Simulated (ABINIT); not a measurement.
# Neighbours in LuP, shell by shell

LuP (space group Fm3̄m, No. 225), a = 5.454 Å. The picture shows the structure after relaxing cell and atoms with PBEsol in ABINIT.

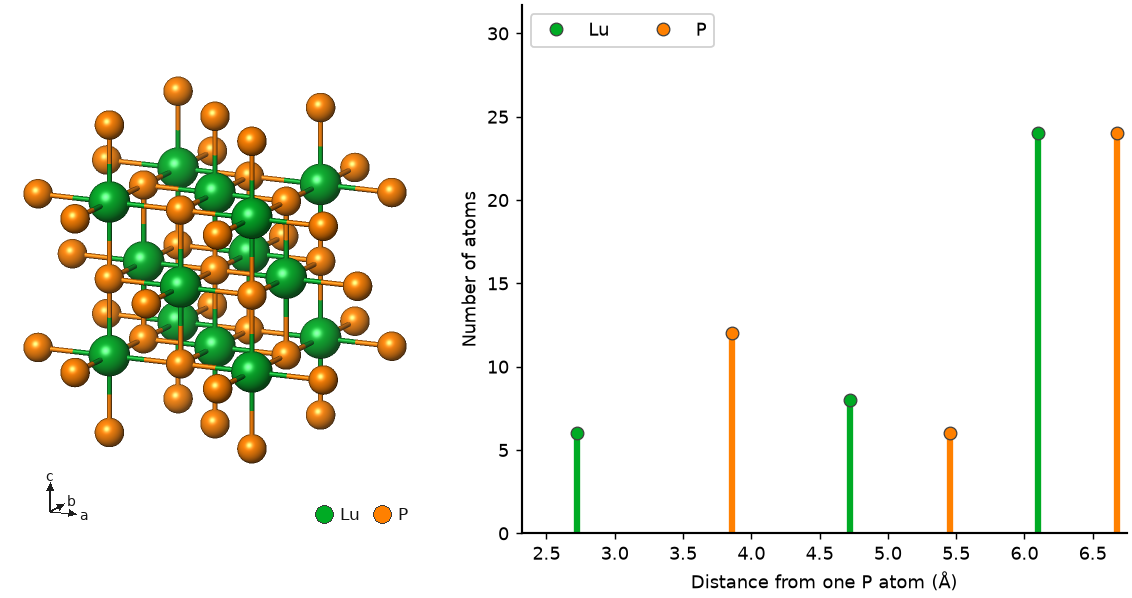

Counting outward from one P, the atoms come in shells: 6 Lu at 2.73 Å, 12 P at 3.86 Å, 8 Lu at 4.72 Å and 6 P at 5.45 Å. A pair distribution function has its peaks at these distances, each broadened by the atoms' motion. The nearest other P atoms lie 3.86 Å away, 1.41 times as far as the first shell.

```
distance (Å)  element  atoms
       2.727       Lu      6
       3.857        P     12
       4.723       Lu      8
       5.454        P      6
       6.098       Lu     24
       6.680        P     24
```

The structure is taken as given: this run doesn't tell whether it is the form that the compound takes at room conditions.

The run (ABINIT, relax cell and atoms, PBEsol, LuP, 2 atoms, k-mesh 8×8×8, cutoff 544.2 eV) took 2.5 min on 8 MPI ranks of Arm Neoverse V1, shared host.
